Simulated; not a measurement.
# Charge state +4 of Sb_Li (site 2) in Li5SbO5 (C2/m)

Aim: the structure, spin and electronic states of Sb_Li (site 2) in Li5SbO5 (C2/m) with charge +4. The model is a cell of 88 host atoms with 1 Li taken out and 1 Sb put in.

Main program and level: unnamed code; plane-wave PAW DFT, PBEsol and r2SCAN; relaxation and single points of a defect supercell at fixed charge in a uniform background.

## 1. Starting point

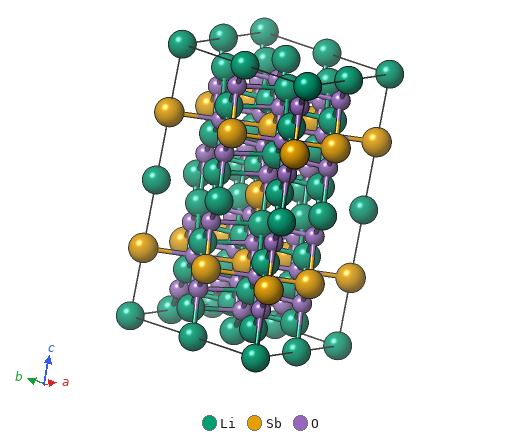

The cell as given, slightly off an axis (lithium teal, antimony orange, oxygen purple). Bonds to atoms that aren't drawn are left out. Some periodic images of atoms are drawn too.

The cell holds 88 atoms: 39 Li, 9 Sb and 40 O. Cell: a = 10.478 Å, b = 10.478 Å, c = 11.601 Å, α = 107.4°, β = 107.4°, γ = 45.2°. It derives from Li5SbO5 (space group C2/m). Nearest the centre at fractional (0.500, 0.500, 0.750): Sb79 at 0.00 Å, O84 at 1.95 Å, O22 at 1.95 Å, O20 at 2.12 Å, O87 at 2.12 Å, Li78 at 2.64 Å, Li16 at 2.64 Å, Sb72 at 2.90 Å. The cell carries charge +4.

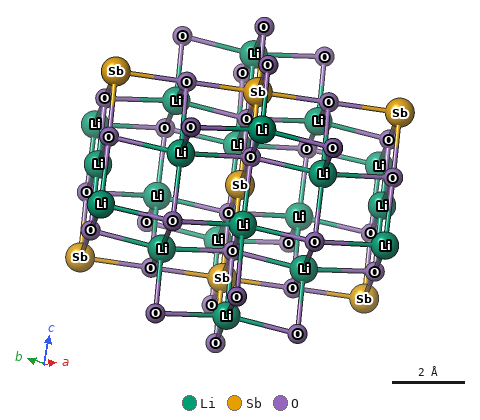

The atoms within 5 Å of the centre.

Screening for the image-charge correction: ε∞ = (3.28, 3.42, 3.24), ε0 = principal values (10.17, 11.71, 14.19), from a response run on this crystal (DFPT, PBEsol) at that run's own cell.

The cell's shortest repeat is 8.1 Å.

## 2. Geometry, PBEsol

Random displacements of about 0.05 Å break the site symmetry at the start, so that the relaxation can reach a distorted minimum if there is one. Forces are taken at one point at (¼, ¼, ¼). The cell holds 4 electrons fewer than the neutral one, with a uniform background that keeps it neutral on the whole.

A first try with fixed occupations did not converge (60 cycles in all, 88 s). This run has a Fermi–Dirac width of 0.01 eV.

The input, qp4.relax_smeared/input.yaml:

```yaml
crystal:
  lattice:
    - [9.67252098, -4.02857631, -0.00426999]
    - [9.67252098, 4.02857631, -0.00426999]
    - [-3.76185093, 0.0, 10.97365032]
  atoms:
    - { symbol: Li, position: [0.14416166, 0.14416166, 0.32854629] }
    - { symbol: Li, position: [0.0, 0.0, 0.25] }
    - { symbol: Li, position: [0.34427385, 0.34427385, 0.43001391] }
    - { symbol: Li, position: [0.15572615, 0.15572615, 0.06998609] }
    - { symbol: Li, position: [0.35583834, 0.35583834, 0.17145371] }
    - { symbol: Sb, position: [0.0, 0.0, 0.0] }
    - { symbol: O, position: [0.07251339, 0.07251339, 0.41288109] }
    - { symbol: O, position: [0.25, 0.25, 0.0] }
    - { symbol: O, position: [0.42104472, 0.42104472, 0.34073076] }
    - { symbol: O, position: [0.07895528, 0.07895528, 0.15926924] }
    - { symbol: O, position: [0.42748661, 0.42748661, 0.08711891] }
    - { symbol: Li, position: [0.14416166, 0.14416166, 0.82854629] }
    - { symbol: Li, position: [0.0, 0.0, 0.75] }
    - { symbol: Li, position: [0.34427385, 0.34427385, 0.93001391] }
    - { symbol: Li, position: [0.15572615, 0.15572615, 0.56998609] }
    - { symbol: Li, position: [0.35583834, 0.35583834, 0.67145371] }
    - { symbol: Sb, position: [0.0, 0.0, 0.5] }
    - { symbol: O, position: [0.07251339, 0.07251339, 0.91288109] }
    - { symbol: O, position: [0.25, 0.25, 0.5] }
    - { symbol: O, position: [0.42104472, 0.42104472, 0.84073076] }
    - { symbol: O, position: [0.07895528, 0.07895528, 0.65926924] }
    - { symbol: O, position: [0.42748661, 0.42748661, 0.58711891] }
    - { symbol: Li, position: [0.14416166, 0.64416166, 0.32854629] }
    - { symbol: Li, position: [0.0, 0.5, 0.25] }
    - { symbol: Li, position: [0.34427385, 0.84427385, 0.43001391] }
    - { symbol: Li, position: [0.15572615, 0.65572615, 0.06998609] }
    - { symbol: Li, position: [0.35583834, 0.85583834, 0.17145371] }
    - { symbol: Sb, position: [0.0, 0.5, 0.0] }
    - { symbol: O, position: [0.07251339, 0.57251339, 0.41288109] }
    - { symbol: O, position: [0.25, 0.75, 0.0] }
    - { symbol: O, position: [0.42104472, 0.92104472, 0.34073076] }
    - { symbol: O, position: [0.07895528, 0.57895528, 0.15926924] }
    - { symbol: O, position: [0.42748661, 0.92748661, 0.08711891] }
    - { symbol: Li, position: [0.14416166, 0.64416166, 0.82854629] }
    - { symbol: Li, position: [0.0, 0.5, 0.75] }
    - { symbol: Li, position: [0.34427385, 0.84427385, 0.93001391] }
    - { symbol: Li, position: [0.15572615, 0.65572615, 0.56998609] }
    - { symbol: Li, position: [0.35583834, 0.85583834, 0.67145371] }
    - { symbol: Sb, position: [0.0, 0.5, 0.5] }
    - { symbol: O, position: [0.07251339, 0.57251339, 0.91288109] }
    - { symbol: O, position: [0.25, 0.75, 0.5] }
    - { symbol: O, position: [0.42104472, 0.92104472, 0.84073076] }
    - { symbol: O, position: [0.07895528, 0.57895528, 0.65926924] }
    - { symbol: O, position: [0.42748661, 0.92748661, 0.58711891] }
    - { symbol: Li, position: [0.64416166, 0.14416166, 0.32854629] }
    - { symbol: Li, position: [0.5, 0.0, 0.25] }
    - { symbol: Li, position: [0.84427385, 0.34427385, 0.43001391] }
    - { symbol: Li, position: [0.65572615, 0.15572615, 0.06998609] }
    - { symbol: Li, position: [0.85583834, 0.35583834, 0.17145371] }
    - { symbol: Sb, position: [0.5, 0.0, 0.0] }
    - { symbol: O, position: [0.57251339, 0.07251339, 0.41288109] }
    - { symbol: O, position: [0.75, 0.25, 0.0] }
    - { symbol: O, position: [0.92104472, 0.42104472, 0.34073076] }
    - { symbol: O, position: [0.57895528, 0.07895528, 0.15926924] }
    - { symbol: O, position: [0.92748661, 0.42748661, 0.08711891] }
    - { symbol: Li, position: [0.64416166, 0.14416166, 0.82854629] }
    - { symbol: Li, position: [0.5, 0.0, 0.75] }
    - { symbol: Li, position: [0.84427385, 0.34427385, 0.93001391] }
    - { symbol: Li, position: [0.65572615, 0.15572615, 0.56998609] }
    - { symbol: Li, position: [0.85583834, 0.35583834, 0.67145371] }
    - { symbol: Sb, position: [0.5, 0.0, 0.5] }
    - { symbol: O, position: [0.57251339, 0.07251339, 0.91288109] }
    - { symbol: O, position: [0.75, 0.25, 0.5] }
    - { symbol: O, position: [0.92104472, 0.42104472, 0.84073076] }
    - { symbol: O, position: [0.57895528, 0.07895528, 0.65926924] }
    - { symbol: O, position: [0.92748661, 0.42748661, 0.58711891] }
    - { symbol: Li, position: [0.64416166, 0.64416166, 0.32854629] }
    - { symbol: Li, position: [0.5, 0.5, 0.25] }
    - { symbol: Li, position: [0.84427385, 0.84427385, 0.43001391] }
    - { symbol: Li, position: [0.65572615, 0.65572615, 0.06998609] }
    - { symbol: Li, position: [0.85583834, 0.85583834, 0.17145371] }
    - { symbol: Sb, position: [0.5, 0.5, 0.0] }
    - { symbol: O, position: [0.57251339, 0.57251339, 0.41288109] }
    - { symbol: O, position: [0.75, 0.75, 0.0] }
    - { symbol: O, position: [0.92104472, 0.92104472, 0.34073076] }
    - { symbol: O, position: [0.57895528, 0.57895528, 0.15926924] }
    - { symbol: O, position: [0.92748661, 0.92748661, 0.08711891] }
    - { symbol: Li, position: [0.64416166, 0.64416166, 0.82854629] }
    - { symbol: Sb, position: [0.5, 0.5, 0.75] }
    - { symbol: Li, position: [0.84427385, 0.84427385, 0.93001391] }
    - { symbol: Li, position: [0.65572615, 0.65572615, 0.56998609] }
    - { symbol: Li, position: [0.85583834, 0.85583834, 0.67145371] }
    - { symbol: Sb, position: [0.5, 0.5, 0.5] }
    - { symbol: O, position: [0.57251339, 0.57251339, 0.91288109] }
    - { symbol: O, position: [0.75, 0.75, 0.5] }
    - { symbol: O, position: [0.92104472, 0.92104472, 0.84073076] }
    - { symbol: O, position: [0.57895528, 0.57895528, 0.65926924] }
    - { symbol: O, position: [0.92748661, 0.92748661, 0.58711891] }
  host:
    repeats: [2, 2, 2]
    atoms:
      - { symbol: Li, position: [0.28832333, 0.28832333, 0.65709259] }
      - { symbol: Li, position: [0.0, 0.0, 0.5] }
      # ... 9 more atoms of the perfect host
total_charge: 4
basis:
  ecutwfc: 420
  xc_grid: 2
hamiltonian:
  xc: pbesol
kpoints:
  mp_grid: { grid: [1, 1, 1], shift: [0.25, 0.25, 0.25] }
scf:
  occupations: { method: fermi_dirac, width: 0.01 }
  max_iter: 60
output:
  forces: true
  charged_corrections:
    epsilon: [3.28, 3.42, 3.24]
    static_epsilon: [[14.06, 0.0, 0.71], [0.0, 11.71, 0.0], [0.71, 0.0, 10.3]]
    defect_position: [0.5, 0.5, 0.75]
relax:
  f_tol: 0.02
  max_steps: 80
  random_displacement: { amplitude: 0.05, seed: 7773 }
checkpoint:
  write: "../qp4.relax_smeared.run"
  compress: false
  write_wavefunctions: true
  write_every: 100000
```

Started as:

```sh
$ dft run input.yaml --threads 4 --pin off --max-ram 7536MiB --backend cpu --events-out ev --progress --plain --runs-dir out
```

Numbers of over 12 decimals in the logs are rounded to 6 here.

Log:

```text
[... repeated set-up lines and file paths are left out, and long positions are rounded to six places ...]
Engine: dft, aarch64-unknown-linux-gnu
Pseudopotentials: kind: paw
Pseudopotential: Li, paw, valence charge 3, recommended cutoff 420 eV (normal), Li.paw
Pseudopotential: Sb, paw, valence charge 15, recommended cutoff 420 eV (normal), Sb.paw
Pseudopotential: O, paw, valence charge 6, recommended cutoff 420 eV (normal), O.paw
Functional definition: PBEsol
  exchange = pbesol_x
  correlation = pbesol_c
Crystal: 88 atoms, lattice volume = 855.080 Å³
Basis set: ecut = 420 eV, 16739 PW (Γ), exchange–correlation on 144×144×160 points (8 copies of the dense FFT grid, shifted against one another)
Bands: 332, of which v1, the nominal top of the filled ones, is band 244 counted from 1 (243 counted from 0)
Symmetry: 1 space group operations
k-points: 1
Non-local potential: Li, projectors of the file, l = 0: 3, l = 1: 2, l = 2: 1
Non-local potential: Sb, projectors of the file, l = 0: 2, l = 1: 2, l = 2: 2, l = 3: 2
Non-local potential: O, projectors of the file, l = 0: 2, l = 1: 2, l = 2: 1
PAW form: soft (Blöchl's): semilocal exchange-correlation on the pseudo side does not see the compensation charge
PAW frozen core: Sb, regenerated for the run's functional, and the local potential with it (the file was generated under x = pbe(κ = 0.804, μ = 0.219515), c = pbe(β = 0.066725))
PAW frozen core: O, regenerated for the run's functional, and the local potential with it (the file was generated under x = pbe(κ = 0.804, μ = 0.219515), c = pbe(β = 0.066725))
PAW one-centre angular grid: Li, 110 points (default); XC on 64 Gauss nodes
PAW one-centre angular grid: Sb, 590 points (default); XC on 64 Gauss nodes
PAW one-centre angular grid: O, 110 points (default); XC on 64 Gauss nodes
Initial density: superposition of atomic densities (neutral atoms scaled as one to the charged cell's electrons: chi_scale 0, normalization atom), corrected by the library's trained network
Initial wavefunctions: pseudopotential atomic-orbital guess
Functional: x = pbesol(κ = 0.804, μ = 0.123457), c = pbesol(β = 0.046)
SCF iter   1: F=—  HF=-88111.792784 eV  |F-HF|=—  |Δ(HF+E_count)|=         —  Δρ=2.55e-2  dr2=1.88e1  ethr=1.77e-3  ⟨swp⟩=5.0  Hψ=1270  notcnv=0  defer=66
preconditioner: auto → Resta (q_TF=auto, 2.485 Å⁻¹)  ε∞=3.3  [insulator: Δε(μ)=1.044 eV  Ē_g=15.029 eV  σ=0.010 eV  W_gap=1.00  n_scr=214 (ndim 8)  ℏωp=22.7 eV  f_vac=0.071  D(μ)=0.00/eV (n_scr^D=0)  ε∞_Penn≈3.3]
SCF iter   2: F=—  HF=-88109.215663 eV  |F-HF|=—  |Δ(HF+E_count)|=    2.58e0  Δρ=2.95e-2  dr2=1.28e1  ethr=1.77e-3  ⟨swp⟩=3.0  Hψ=549  notcnv=0  defer=84
SCF iter   3: F=—  HF=-88107.986467 eV  |F-HF|=—  |Δ(HF+E_count)|=    1.23e0  Δρ=1.37e-2  dr2=4.63e0  ethr=1.77e-3  ⟨swp⟩=2.0  Hψ=590  notcnv=0  defer=82
SCF iter   4: F=—  HF=-88107.784469 eV  |F-HF|=—  |Δ(HF+E_count)|=   2.02e-1  Δρ=1.59e-2  dr2=3.23e0  ethr=9.49e-4  ⟨swp⟩=2.0  Hψ=386  notcnv=0  defer=83
SCF iter   5: F=—  HF=-88107.723114 eV  |F-HF|=—  |Δ(HF+E_count)|=   6.14e-2  Δρ=1.06e-2  dr2=1.61e0  ethr=6.61e-4  ⟨swp⟩=1.0  Hψ=249  notcnv=0  defer=83
SCF iter   6: F=—  HF=-88107.633419 eV  |F-HF|=—  |Δ(HF+E_count)|=   8.97e-2  Δρ=6.48e-3  dr2=6.08e-1  ethr=3.29e-4  ⟨swp⟩=2.0  Hψ=252  notcnv=0  defer=83
SCF iter   7: F=—  HF=-88107.656488 eV  |F-HF|=—  |Δ(HF+E_count)|=   2.31e-2  Δρ=9.67e-3  dr2=1.82e0  ethr=1.25e-4  ⟨swp⟩=2.0  Hψ=457  notcnv=0  defer=83  recentre
SCF iter   8: F=—  HF=-88107.644900 eV  |F-HF|=—  |Δ(HF+E_count)|=   1.16e-2  Δρ=6.58e-3  dr2=7.86e-1  ethr=1.25e-4  ⟨swp⟩=3.0  Hψ=593  notcnv=0  defer=83
SCF iter   9: F=—  HF=-88107.638400 eV  |F-HF|=—  |Δ(HF+E_count)|=   6.50e-3  Δρ=6.03e-3  dr2=6.71e-1  ethr=1.25e-4  ⟨swp⟩=2.0  Hψ=250  notcnv=0  defer=83
SCF iter  10: F=—  HF=-88107.610711 eV  |F-HF|=—  |Δ(HF+E_count)|=   2.77e-2  Δρ=3.85e-3  dr2=2.69e-1  ethr=1.25e-4  ⟨swp⟩=1.0  Hψ=249  notcnv=0  defer=83
SCF iter  11: F=—  HF=-88107.600330 eV  |F-HF|=—  |Δ(HF+E_count)|=   1.04e-2  Δρ=1.58e-3  dr2=4.20e-2  ethr=5.51e-5  ⟨swp⟩=2.0  Hψ=250  notcnv=0  defer=83
SCF iter  12: F=—  HF=-88107.601096 eV  |F-HF|=—  |Δ(HF+E_count)|=   7.66e-4  Δρ=2.53e-3  dr2=1.11e-1  ethr=8.60e-6  ⟨swp⟩=2.0  Hψ=253  notcnv=0  defer=83  recentre
SCF iter  13: F=—  HF=-88107.599528 eV  |F-HF|=—  |Δ(HF+E_count)|=   1.57e-3  Δρ=1.45e-3  dr2=4.17e-2  ethr=8.60e-6  ⟨swp⟩=2.0  Hψ=253  notcnv=0  defer=83
SCF iter  14: F=—  HF=-88107.598399 eV  |F-HF|=—  |Δ(HF+E_count)|=   1.13e-3  Δρ=1.05e-3  dr2=1.82e-2  ethr=8.54e-6  ⟨swp⟩=2.0  Hψ=253  notcnv=0  defer=83
SCF iter  15: F=—  HF=-88107.597889 eV  |F-HF|=—  |Δ(HF+E_count)|=   5.10e-4  Δρ=3.06e-4  dr2=1.29e-3  ethr=3.73e-6  ⟨swp⟩=1.0  Hψ=249  notcnv=0  defer=83
SCF iter  16: F=—  HF=-88107.597412 eV  |F-HF|=—  |Δ(HF+E_count)|=   4.77e-4  Δρ=1.83e-4  dr2=4.85e-4  ethr=2.65e-7  ⟨swp⟩=1.0  Hψ=332  notcnv=0  defer=83
SCF iter  17: F=—  HF=-88107.597388 eV  |F-HF|=—  |Δ(HF+E_count)|=   2.41e-5  Δρ=1.12e-4  dr2=1.73e-4  ethr=9.95e-8  ⟨swp⟩=1.0  Hψ=249  notcnv=0  defer=83
SCF iter  18: F=—  HF=-88107.597375 eV  |F-HF|=—  |Δ(HF+E_count)|=   1.31e-5  Δρ=8.86e-5  dr2=1.36e-4  ethr=3.55e-8  ⟨swp⟩=1.0  Hψ=249  notcnv=0  defer=83
[...]
relax step   5: F+E_penalty+E_count = -88112.35363363 eV  Δ(F+E_penalty+E_count) = -2.373e-1 eV  max|allowed force component| = 7.886e-1 eV/Å  Δτ_max = 0.1947 Å  (9 SCF iters, dr2 threshold 1.00e-4 eV, accepted)
relax step   6: F+E_penalty+E_count = -88112.26519895 eV  Δ(F+E_penalty+E_count) = +8.843e-2 eV  max|allowed force component| = 1.232e0 eV/Å  Δτ_max = 0.2000 Å  (16 SCF iters, dr2 threshold 1.00e-4 eV, rejected (line search))
relax step   7: F+E_penalty+E_count = -88112.47872578 eV  Δ(F+E_penalty+E_count) = -1.251e-1 eV  max|allowed force component| = 3.927e-1 eV/Å  Δτ_max = 0.1000 Å  (18 SCF iters, accepted)
relax step   8: F+E_penalty+E_count = -88112.50750485 eV  Δ(F+E_penalty+E_count) = -2.878e-2 eV  max|allowed force component| = 3.061e-1 eV/Å  Δτ_max = 0.0605 Å  (10 SCF iters, dr2 threshold 3.83e-5 eV, accepted)
relax step   9: F+E_penalty+E_count = -88112.45594590 eV  Δ(F+E_penalty+E_count) = +5.156e-2 eV  max|allowed force component| = 6.755e-1 eV/Å  Δτ_max = 0.1500 Å  (14 SCF iters, dr2 threshold 2.32e-5 eV, rejected (line search))
relax step  10: F+E_penalty+E_count = -88112.52515821 eV  Δ(F+E_penalty+E_count) = -1.765e-2 eV  max|allowed force component| = 6.188e-2 eV/Å  Δτ_max = 0.0750 Å  (19 SCF iters, accepted)
relax step  11: F+E_penalty+E_count = -88112.52969881 eV  Δ(F+E_penalty+E_count) = -4.541e-3 eV  max|allowed force component| = 3.473e-2 eV/Å  Δτ_max = 0.0245 Å  (14 SCF iters, accepted)
relax step  12: F+E_penalty+E_count = -88112.53039026 eV  Δ(F+E_penalty+E_count) = -6.914e-4 eV  max|allowed force component| = 2.277e-2 eV/Å  Δτ_max = 0.0094 Å  (13 SCF iters, accepted)
[...]
relax step  13: F+E_penalty+E_count = -88112.53056378 eV  Δ(F+E_penalty+E_count) = -1.735e-4 eV  max|allowed force component| = 6.313e-3 eV/Å  Δτ_max = 0.0043 Å  (11 SCF iters, accepted)
NSCF: frozen V_eff on 1 k-points
the band table was solved once a step of the walk had ended and its energy, with any forces and stress, was formed, with the checks that follow a solve (1373 applications of the Hamiltonian). They found nothing against the state; [...]
SCF converged after 11 iterations
Free energy (F): -88112.530564 eV
Harris-Foulkes:  -88112.530564 eV  (|F-HF|=5.09e-8)
Internal energy: -88112.504105 eV  (E = F + TS)
E sigma→0 (E₀):  -88112.517334 eV
Entropy (-TS):   -0.026459 eV (-0.301 meV/atom)
Fermi energy:    5.242461 eV
--- Per-component energies (eV) ---
  E_band       = -5104.983220
  E_kinetic    = 9764.518920
  E_local      = -37235.181286  (includes V_loc(G=0)·N_el)
  E_nonlocal   = 3996.078039
  E_hartree    = 14995.227655
  E_xc         = -4570.638565
  E_vxc        = -5157.180740  (∫ρ·V_xc dr)
  E_paw        = -47434.557140  (= ΣΔE_a)
  E_vpaw       = -6463.771176  (= ΣTr[D̂ρ^β])
  E_aug_tail   = 0.097846  (compensation charges beyond the density's cutoff)
  E_ewald      = -27632.447804
  E_core_change = 4.398229  (= ΣΔE_core)
  E_smearing   = -0.026459  (= −TS)
  E_closure    = 0.000000  (closes the sum)
  E_deformation_potential = 67.246691  (in the stress; not in F)
  Σ components = -88112.530564   (vs F -88112.530564, Δ=0.00e0)
--- Forces (eV/Å), atoms counted from 1 ---
  atom   1  Li     0.00064350    -0.00039040     0.00003244
  atom   2  Li     0.00000041    -0.00030180     0.00086703
  [... 13 atoms left out ...]
  atom  16  Li    -0.00007932    -0.00081935     0.00136799
  [... 3 atoms left out ...]
  atom  20  O      0.00255044     0.00047225    -0.00343322
  [... 1 atom left out ...]
  atom  22  O     -0.00184337     0.00254647    -0.00239266
  [... 35 atoms left out ...]
  atom  58  Li    -0.00085052    -0.00012561     0.00183218
  [... 13 atoms left out ...]
  atom  72  Sb     0.00008202    -0.00405938     0.00280840
  [... 5 atoms left out ...]
  atom  78  Li    -0.00352247     0.00048767    -0.00092452
  atom  79  Sb     0.00231052    -0.00470697     0.00225974
  [... 3 atoms left out ...]
  atom  83  Sb     0.00569429     0.00249599     0.00131289
  atom  84  O      0.00109159     0.00368408     0.00289972
  [... 2 atoms left out ...]
  atom  87  O     -0.00631425     0.00004517     0.00078412
  [... 1 atom left out ...]
  max |Σ_I F_I| component: 7.28e-5 eV/Å
--- Charged-cell corrections in eV (Makov–Payne, q = +4.000 e, ε = [[14.060, 0.000, 0.710], [0.000, 11.710, 0.000], [0.710, 0.000, 10.300]]) ---
  F (periodic)     = -88112.530564  (uncorrected; the corrections below are reported, never added to it)
  E_corr1          = +2.786004  (monopole, q²α_M/2ε̄L, of the cell on which ε is isotropic)
  F Makov-Payne    = -88109.744560  (F + E_corr1; no measured alignment; for a localised charge, not one spread in a band: unchecked)
  no potential alignment in this run, which stands beside a crystal: run the host's input off dft write-host-input, and read the two finished runs by dft place-levels (neither reads a slab, a wire or a sheet, whose cell leaves a vacuum)
--- Band table (eV) ---
  k-point 0: bands = ["-37.1334", "-36.8680", "-36.8675", "-36.8554", [... 324 left out ...] "17.3871", "17.4510", "17.4951", "17.6143"]
--- Relaxed structure (13 steps of the walk, 11 accepted, 0 SCFs on fresh bases) ---
  F+E_penalty+E_count = -88112.53056378 eV   max|allowed force component| = 6.313e-3 eV/Å
  atoms:
    - { symbol: Li, position: [0.142912, 0.143960, 0.326670] }
    - { symbol: Li, position: [0.000688, -0.000704, 0.249970] }
    [... 13 atoms left out ...]
    - { symbol: Li, position: [0.339178, 0.348310, 0.663790] }
    [... 3 atoms left out ...]
    - { symbol: O, position: [0.436183, 0.417055, 0.833338] }
    [... 1 atom left out ...]
    - { symbol: O, position: [0.422500, 0.436680, 0.594750] }
    [... 35 atoms left out ...]
    - { symbol: Li, position: [0.865208, 0.330403, 0.940108] }
    [... 13 atoms left out ...]
    - { symbol: Sb, position: [0.497089, 0.503917, 0.009254] }
    [... 5 atoms left out ...]
    - { symbol: Li, position: [0.651762, 0.660761, 0.836166] }
    - { symbol: Sb, position: [0.592171, 0.407780, 0.750011] }
    [... 3 atoms left out ...]
    - { symbol: Sb, position: [0.496003, 0.502880, 0.490736] }
    - { symbol: O, position: [0.563161, 0.577565, 0.905195] }
    [... 2 atoms left out ...]
    - { symbol: O, position: [0.583115, 0.563595, 0.666631] }
    [... 1 atom left out ...]
```

Wall time 8.4 min (4 threads of Arm Neoverse N1, shared host); peak memory 2 GiB; 32 min of CPU time.

[end of part 1 of 2]

[Logs are printed without paths, hosts, clocks, repeated set-up lines and the standing remarks that a program may print on its own settings, such as how far it seeks lower states.]

[Hosts, paths, dates, database ids (printed as entryN), source tags and the programs' standing remarks are cut or masked in the printed files.]

[A defect's name tells the site on which it was built; relaxed atoms can leave that site.]

[For some hosts the program warned that the k-mesh of the response run may be too coarse for force constants and the static dielectric constant; such warnings are not shown here.]
